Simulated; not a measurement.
## Run report: C6F3O5Tc, molecular dynamics

The run: molecular dynamics of C6F3O5Tc (Tc(CF3)(CO)5). Method and program: RKS revPBE/def2-SVP.

The geometry comes from this level: PBE-D4/def2-SVP. Figures and captions count atoms from 1; the log counts them from 0 in places.

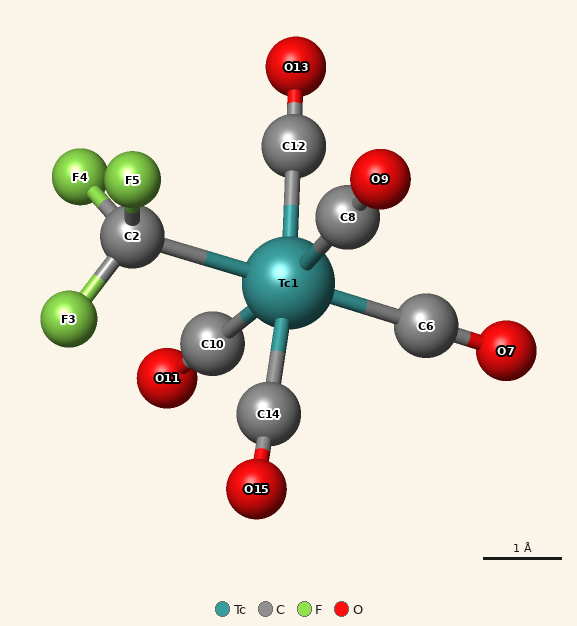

Figure 1. The input geometry (ball-and-stick view, seen at a tilt; atoms are numbered from 1 in the order of the input). Sticks mark near contacts.

Summary

| quantity | value |
| --- | --- |
| outcome | finished |
| mean temperature over the second half | 1115 K |
| trajectory | 12 steps, 6 fs |
| ensemble | nvt_nose_hoover |
| temperature in the input | 1500 K |
| time step | 0.5 fs |
| potential energy (last step) | −26785.6819 eV |
| SCF solution under orbital rotations (last step) | stable |
| largest force (length of the vector) (last step) | 5.334 eV/Å |
| dipole moment (last step) | 2.18 D |
| hardware | 4 threads of Intel Xeon @ 2.50GHz, 180 GiB of memory available, shared host |
| wall time | 1.9 min (CPU time 7.1 min) |
| peak memory | 0.45 GiB |

Remarks

So short a trajectory is not equilibrated.

The input
```yaml
crystal:
  periodic: [false, false, false]
  atoms:
    - {symbol: Tc, position_ang: [0.012992, -0.001123, -0.442572]}
    - {symbol: C, position_ang: [-0.028941, 0.001299, 1.779289]}
    - {symbol: F, position_ang: [-0.621440, -1.119322, 2.301393]}
    - {symbol: F, position_ang: [-0.743851, 1.056663, 2.287004]}
    - {symbol: F, position_ang: [1.200512, 0.074942, 2.372558]}
    - {symbol: C, position_ang: [0.001935, 0.003677, -2.426692]}
    - {symbol: O, position_ang: [-0.010451, 0.007361, -3.584105]}
    - {symbol: C, position_ang: [2.004103, 0.006627, -0.342281]}
    - {symbol: O, position_ang: [3.153902, 0.009535, -0.263947]}
    - {symbol: C, position_ang: [-1.978728, -0.013575, -0.305347]}
    - {symbol: O, position_ang: [-3.126476, -0.021163, -0.200775]}
    - {symbol: C, position_ang: [0.015788, 1.991283, -0.327844]}
    - {symbol: O, position_ang: [0.022857, 3.140718, -0.244443]}
    - {symbol: C, position_ang: [0.038330, -1.993600, -0.339339]}
    - {symbol: O, position_ang: [0.059466, -3.143331, -0.262920]}
basis:
  gaussian: {orbitals: def2-SVP}
hamiltonian: {xc: {name: revPBE}}
md: {timestep: 0.5 fs, n_steps: 12, ensemble: nvt_nose_hoover, temperature: 1500, initial_velocities: maxwell_boltzmann, seed: 590}
scf: {omitted_lower_state_checks: [starts]}
```

Run as:
```bash
dft run in.yaml --threads 4 --pin off --events-out ev --progress --plain --max-ram 9574MiB
```

What the program printed
```
Functional definition: revPBE
  name "revPBE"
  cite "Zhang & Yang, Phys. Rev. Lett. 80, 890 (1998) doi:10.1103/PhysRevLett.80.890"
  cite "Perdew, Burke & Ernzerhof, Phys. Rev. Lett. 77, 3865 (1996) doi:10.1103/PhysRevLett.77.3865"
  parameter kappa = 1.245
  parameter beta = 0.06672455060314922
  exchange = pbe_x(kappa = kappa, mu = beta*pi^2/3)
  correlation = pbe_c(beta = beta)
these checks for a lower state are left out or cut short: starts
2429 factors; their error is unknown
mean field evaluation 1: about -26777.2936 eV, gradient 7.0e1 eV
mean field evaluation 2: about -26742.9401 eV, gradient 1.4e2 eV
mean field evaluation 4: about -26785.2457 eV, gradient 2.5e1 eV
mean field evaluation 8: about -26786.4831 eV, gradient 9.9e-1 eV
mean field evaluation 16: about -26786.3870 eV, gradient 9.3e-3 eV
mean field -26786.38703962 eV, -984.3815672408 hartree, gradient 4.8e-5 eV, S^2 0.000000; 0 other end points of the search recorded, 0 dependent functions left out
the calculation of the forces begins
reference -26786.38712715 eV, -984.3815704573 hartree; 59, 59 occupied and 168, 168 virtual orbitals, 2429 factors
md step     0: t =     0.00 fs  T =  1500.0 K  F+E_penalty+E_count = -26786.38703962 eV  E_kin = 2.520570 eV  conserved = -26783.86646964 eV  (36 SCF iters)
these checks for a lower state are left out or cut short: starts, cluster_reference, orbital_swaps, neighbouring_geometries, increment
2429 factors; their error is unknown
mean field -26786.35778245 eV, -984.3804920597 hartree, gradient 2.6e-5 eV, S^2 0.000000; 0 other end points of the search recorded, 0 dependent functions left out
[... from here on the field's lines of each further geometry are left out, up to the last ...]
md step     1: t =     0.50 fs  T =  1482.7 K  F+E_penalty+E_count = -26786.35778245 eV  E_kin = 2.491491 eV  conserved = -26783.86629166 eV  (36 SCF iters)
md step     2: t =     1.00 fs  T =  1443.3 K  F+E_penalty+E_count = -26786.29103911 eV  E_kin = 2.425262 eV  conserved = -26783.86577871 eV  (35 SCF iters)
md step     3: t =     1.50 fs  T =  1386.7 K  F+E_penalty+E_count = -26786.19509613 eV  E_kin = 2.330117 eV  conserved = -26783.86498777 eV  (36 SCF iters)
md step     4: t =     2.00 fs  T =  1320.2 K  F+E_penalty+E_count = -26786.08249417 eV  E_kin = 2.218466 eV  conserved = -26783.86405102 eV  (37 SCF iters)
md step     5: t =     2.50 fs  T =  1252.6 K  F+E_penalty+E_count = -26785.96796075 eV  E_kin = 2.104859 eV  conserved = -26783.86315138 eV  (36 SCF iters)
md step     6: t =     3.00 fs  T =  1192.1 K  F+E_penalty+E_count = -26785.86555964 eV  E_kin = 2.003169 eV  conserved = -26783.86248303 eV  (37 SCF iters)
md step     7: t =     3.50 fs  T =  1144.8 K  F+E_penalty+E_count = -26785.78572074 eV  E_kin = 1.923683 eV  conserved = -26783.86219139 eV  (37 SCF iters)
md step     8: t =     4.00 fs  T =  1113.4 K  F+E_penalty+E_count = -26785.73302157 eV  E_kin = 1.870929 eV  conserved = -26783.86232646 eV  (37 SCF iters)
md step     9: t =     4.50 fs  T =  1096.7 K  F+E_penalty+E_count = -26785.70542152 eV  E_kin = 1.842934 eV  conserved = -26783.86282491 eV  (36 SCF iters)
md step    10: t =     5.00 fs  T =  1090.3 K  F+E_penalty+E_count = -26785.69519690 eV  E_kin = 1.832122 eV  conserved = -26783.86353943 eV  (37 SCF iters)
md step    11: t =     5.50 fs  T =  1087.6 K  F+E_penalty+E_count = -26785.69120981 eV  E_kin = 1.827544 eV  conserved = -26783.86428131 eV  (37 SCF iters)
the calculation of the forces begins
reference -26785.68186911 eV, -984.3556527025 hartree; 59, 59 occupied and 168, 168 virtual orbitals, 2429 factors
these checks for a lower state are left out or cut short: starts
2429 factors; their error is unknown
mean field -26785.68178102 eV, -984.3556494653 hartree, gradient 1.2e-5 eV, S^2 0.000000; 0 other end points of the search recorded, 0 dependent functions left out
the calculation of the forces begins
reference -26785.68186911 eV, -984.3556527025 hartree; 59, 59 occupied and 168, 168 virtual orbitals, 2429 factors
md step    12: t =     6.00 fs  T =  1081.7 K  F+E_penalty+E_count = -26785.68178102 eV  E_kin = 1.817690 eV  conserved = -26783.86488182 eV  (16 SCF iters)
```

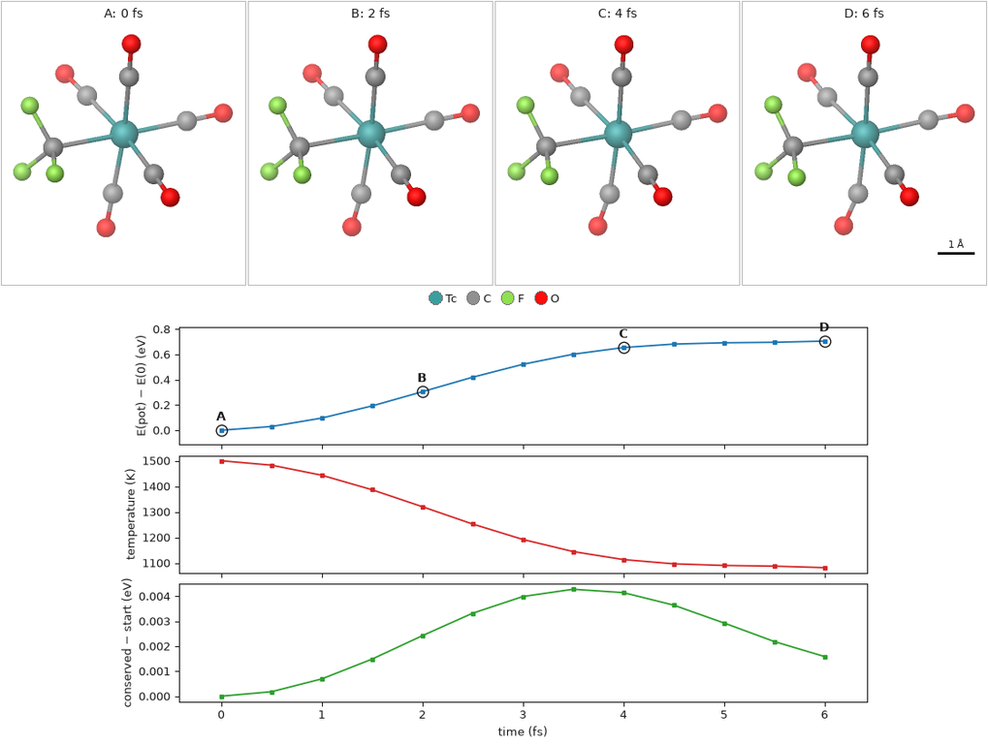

Figure 2. Frames of the molecular dynamics (ball-and-stick, seen at a tilt) above the curves, on which the letters mark them. The trajectory kept here has 13 frames over 6 fs. The temperature starts at 1500 K, ranges from 1082 to 1500 K and averages 1115 K over the second half. The potential energy ends 0.705 eV above its first value. The conserved quantity stays within 0.0043 eV. After an unweighted best fit of the last frame on the first, the root-mean-square displacement is 0.08 Å, and C2 has moved furthest (0.14 Å).

```
Total energy: -26785.68186911 eV, -984.3556527025 hartree
Atom 0 at     0.015830    -0.000001    -0.441069 Å, force    -0.377696    -0.520404    -1.309776 eV/Å
Atom 1 at     0.028870     0.093934     1.856048 Å, force     0.474214    -4.112755    -3.363616 eV/Å
Atom 2 at    -0.594384    -1.086952     2.304657 Å, force     0.075256     0.442257     0.382774 eV/Å
Atom 3 at    -0.751176     1.068163     2.210258 Å, force    -0.388968     2.120090     2.104322 eV/Å
Atom 4 at     1.287066     0.010764     2.385131 Å, force    -0.404555     1.198331     0.911178 eV/Å
Atom 5 at    -0.015034     0.024516    -2.449453 Å, force     0.049046     0.004823     1.772994 eV/Å
Atom 6 at     0.029165     0.026264    -3.594888 Å, force    -0.007129     0.058984    -1.569920 eV/Å
Atom 7 at     1.974211    -0.031274    -0.351776 Å, force    -2.545226     0.587631    -0.100446 eV/Å
Atom 8 at     3.098319     0.001368    -0.238360 Å, force     3.258302    -0.142891     0.212630 eV/Å
Atom 9 at    -2.008192    -0.086277    -0.306387 Å, force     0.463695     0.598274     0.047657 eV/Å
Atom 10 at    -3.157184    -0.008248    -0.252207 Å, force    -0.333217    -0.282210     0.034668 eV/Å
Atom 11 at    -0.026685     1.957907    -0.291813 Å, force     0.058019    -1.070146    -0.027301 eV/Å
Atom 12 at    -0.016439     3.096885    -0.206063 Å, force    -0.019951     1.822670     0.089280 eV/Å
Atom 13 at     0.092690    -1.983432    -0.445255 Å, force    -0.459237     1.217268     1.052613 eV/Å
Atom 14 at     0.006832    -3.090631    -0.181705 Å, force     0.157447    -1.921922    -0.237057 eV/Å
Dipole moment:     0.005662     0.048194    -0.450614 e Å
Checks for a lower state left out: starts
```

Trajectory as extended XYZ (Å, eV, eV/Å), 7 of the 13 frames kept, from step=0 to step=12
```
15
Properties=species:S:1:pos:R:3:forces:R:3 step=0 time_fs=0.0 energy=-26786.38704 temperature=1500.0
Tc    0.0130   -0.0011   -0.4426    0.0031  -0.0002   0.0135
C    -0.0289    0.0013    1.7793    0.0047  -0.0009  -0.1367
F    -0.6214   -1.1193    2.3014   -0.1301  -0.2375   0.1502
F    -0.7439    1.0567    2.2870   -0.1542   0.2233   0.1473
F     1.2005    0.0749    2.3726    0.2627   0.0167   0.1633
C     0.0019    0.0037   -2.4267    0.0018  -0.0008   0.1090
O    -0.0105    0.0074   -3.5841   -0.0034   0.0011  -0.3380
C     2.0041    0.0066   -0.3423   -0.0951   0.0000  -0.0450
O     3.1539    0.0095   -0.2639    0.3337   0.0012   0.0126
C    -1.9787   -0.0136   -0.3053    0.1002  -0.0005  -0.0443
O    -3.1265   -0.0212   -0.2008   -0.3356  -0.0027   0.0234
C     0.0158    1.9913   -0.3278    0.0014  -0.0965  -0.0422
O     0.0229    3.1407   -0.2444    0.0043   0.3343   0.0159
C     0.0383   -1.9936   -0.3393   -0.0009   0.0970  -0.0420
O     0.0595   -3.1433   -0.2629    0.0075  -0.3345   0.0132
15
Properties=species:S:1:pos:R:3:forces:R:3 step=2 time_fs=1.0 energy=-26786.29104 temperature=1443.3
Tc    0.0135   -0.0009   -0.4422   -0.0502  -0.0757  -0.2067
C    -0.0197    0.0206    1.7958    0.0449  -0.8347  -0.9671
F    -0.6168   -1.1140    2.3016   -0.1068  -0.1186   0.2238
F    -0.7447    1.0571    2.2728   -0.1865   0.6198   0.5845
F     1.2148    0.0636    2.3739    0.1988   0.2564   0.3720
C    -0.0010    0.0072   -2.4354    0.0297  -0.0153   1.4733
O    -0.0038    0.0105   -3.5823   -0.0189   0.0187  -1.5468
C     2.0077   -0.0001   -0.3432   -2.4539   0.0948  -0.1870
O     3.1378    0.0082   -0.2602    2.6503  -0.0201   0.1706
C    -1.9862   -0.0261   -0.3053    0.8649   0.1046  -0.0919
O    -3.1298   -0.0189   -0.2095   -0.9343  -0.0507   0.0776
C     0.0087    1.9899   -0.3215    0.0056  -1.2697  -0.1216
O     0.0163    3.1299   -0.2383    0.0054   1.4908   0.0967
C     0.0477   -1.9990   -0.3571   -0.1068   2.2287   0.0159
O     0.0506   -3.1288   -0.2498    0.0578  -2.4289   0.1067
15
Properties=species:S:1:pos:R:3:forces:R:3 step=4 time_fs=2.0 energy=-26786.08249 temperature=1320.2
Tc    0.0140   -0.0007   -0.4418   -0.1027  -0.1490  -0.4312
C    -0.0104    0.0391    1.8116    0.1320  -1.6835  -1.7381
F    -0.6123   -1.1087    2.3018   -0.0792   0.0036   0.2885
F    -0.7457    1.0579    2.2589   -0.2607   1.0438   1.0150
F     1.2293    0.0523    2.3755    0.1236   0.4843   0.5600
C    -0.0038    0.0107   -2.4430    0.0368  -0.0263   2.6277
O     0.0028    0.0136   -3.5814   -0.0148   0.0341  -2.5719
C     2.0094   -0.0067   -0.3443   -4.5895   0.1713  -0.3348
O     3.1233    0.0069   -0.2563    4.7744  -0.0225   0.3374
C    -1.9930   -0.0386   -0.3054    1.4381   0.1977  -0.1146
O    -3.1336   -0.0166   -0.2182   -1.3708  -0.0857   0.1100
C     0.0016    1.9875   -0.3153    0.0106  -2.2500  -0.1853
O     0.0097    3.1199   -0.2321    0.0063   2.4774   0.1650
C     0.0570   -2.0027   -0.3749   -0.1512   3.9760  -0.0022
O     0.0419   -3.1158   -0.2366    0.0471  -4.1712   0.2747
15
Properties=species:S:1:pos:R:3:forces:R:3 step=6 time_fs=3.0 energy=-26785.86556 temperature=1192.1
Tc    0.0145   -0.0005   -0.4415   -0.1560  -0.2256  -0.6569
C    -0.0009    0.0564    1.8259    0.2502  -2.4938  -2.3959
F    -0.6078   -1.1034    2.3023   -0.0469   0.1255   0.3387
F    -0.7467    1.0592    2.2455   -0.3529   1.4538   1.4077
F     1.2438    0.0413    2.3773    0.0282   0.6958   0.7144
C    -0.0067    0.0142   -2.4485    0.0293  -0.0310   3.3205
O     0.0094    0.0167   -3.5820    0.0019   0.0461  -3.1717
C     2.0074   -0.0132   -0.3457   -5.9097   0.2414  -0.4367
O     3.1117    0.0055   -0.2522    6.1317  -0.0182   0.4615
C    -1.9987   -0.0510   -0.3056    1.6983   0.2857  -0.1069
O    -3.1382   -0.0144   -0.2268   -1.5395  -0.1167   0.1164
C    -0.0055    1.9833   -0.3092    0.0177  -2.8015  -0.2148
O     0.0032    3.1114   -0.2257    0.0054   3.0777   0.2044
C     0.0661   -2.0031   -0.3927   -0.1623   4.8377   0.0027
O     0.0331   -3.1052   -0.2232    0.0048  -5.0768   0.4163
15
Properties=species:S:1:pos:R:3:forces:R:3 step=8 time_fs=4.0 energy=-26785.73302 temperature=1113.4
Tc    0.0150   -0.0003   -0.4413   -0.2139  -0.3115  -0.8817
C     0.0087    0.0716    1.8384    0.3704  -3.2049  -2.8980
F    -0.6033   -1.0981    2.3029   -0.0099   0.2429   0.3711
F    -0.7480    1.0612    2.2329   -0.4290   1.7997   1.7329
F     1.2583    0.0306    2.3795   -0.0926   0.8872   0.8264
C    -0.0095    0.0176   -2.4514    0.0201  -0.0275   3.3863
O     0.0159    0.0199   -3.5845    0.0176   0.0540  -3.1838
C     2.0007   -0.0195   -0.3474   -5.9614   0.3260  -0.4395
O     3.1037    0.0042   -0.2479    6.2811  -0.0283   0.4903
C    -2.0030   -0.0631   -0.3058    1.5902   0.3780  -0.0705
O    -3.1438   -0.0122   -0.2353   -1.3928  -0.1549   0.0999
C    -0.0126    1.9768   -0.3032    0.0281  -2.7693  -0.1972
O    -0.0033    3.1048   -0.2193    0.0009   3.1492   0.2036
C     0.0752   -1.9998   -0.4104   -0.1926   4.5355   0.1507
O     0.0243   -3.0977   -0.2095   -0.0161  -4.8759   0.4096
15
Properties=species:S:1:pos:R:3:forces:R:3 step=10 time_fs=5.0 energy=-26785.69520 temperature=1090.3
Tc    0.0154   -0.0001   -0.4411   -0.2843  -0.4100  -1.1019
C     0.0186    0.0843    1.8485    0.4559  -3.7587  -3.2209
F    -0.5989   -1.0926    2.3037    0.0313   0.3506   0.3851
F    -0.7495    1.0642    2.2211   -0.4512   2.0331   1.9685
F     1.2727    0.0204    2.3821   -0.2384   1.0555   0.8917
C    -0.0123    0.0211   -2.4515    0.0235  -0.0153   2.8186
O     0.0226    0.0230   -3.5889    0.0175   0.0581  -2.6002
C     1.9893   -0.0256   -0.3495   -4.7063   0.4414  -0.3200
O     3.0995    0.0028   -0.2432    5.1903  -0.0694   0.4003
C    -2.0060   -0.0749   -0.3061    1.1440   0.4817  -0.0146
O    -3.1502   -0.0102   -0.2438   -0.9595  -0.2092   0.0689
C    -0.0197    1.9682   -0.2975    0.0419  -2.1450  -0.1309
O    -0.0099    3.1000   -0.2127   -0.0077   2.6862   0.1619
C     0.0840   -1.9929   -0.4280   -0.2879   3.1845   0.5094
O     0.0156   -3.0931   -0.1957    0.0307  -3.6834   0.1841
15
Properties=species:S:1:pos:R:3:forces:R:3 step=12 time_fs=6.0 energy=-26785.68178 temperature=1081.7
Tc    0.0158    0.0000   -0.4411   -0.3777  -0.5204  -1.3098
C     0.0289    0.0939    1.8560    0.4742  -4.1128  -3.3636
F    -0.5944   -1.0870    2.3047    0.0753   0.4423   0.3828
F    -0.7512    1.0682    2.2103   -0.3890   2.1201   2.1043
F     1.2871    0.0108    2.3851   -0.4046   1.1983   0.9112
C    -0.0150    0.0245   -2.4495    0.0490   0.0048   1.7730
O     0.0292    0.0263   -3.5949   -0.0071   0.0590  -1.5699
C     1.9742   -0.0313   -0.3518   -2.5452   0.5876  -0.1004
O     3.0983    0.0014   -0.2384    3.2583  -0.1429   0.2126
C    -2.0082   -0.0863   -0.3064    0.4637   0.5983   0.0477
O    -3.1572   -0.0082   -0.2522   -0.3332  -0.2822   0.0347
C    -0.0267    1.9579   -0.2918    0.0580  -1.0701  -0.0273
O    -0.0164    3.0969   -0.2061   -0.0200   1.8227   0.0893
C     0.0927   -1.9834   -0.4453   -0.4592   1.2173   1.0526
O     0.0068   -3.0906   -0.1817    0.1574  -1.9219  -0.2371
```

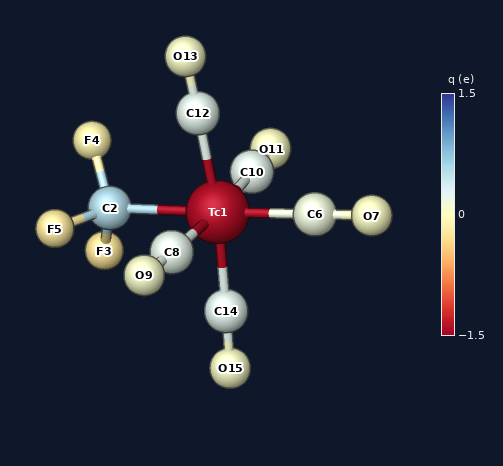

Figure 3. Mulliken charges, as the colour of each atom (ball-and-stick view, seen at a tilt; atoms are numbered from 1 in the order of the input). By element: Tc −1.40, C +0.16 to +0.54, F −0.22 to −0.10 and O +0.03 to +0.06 e.
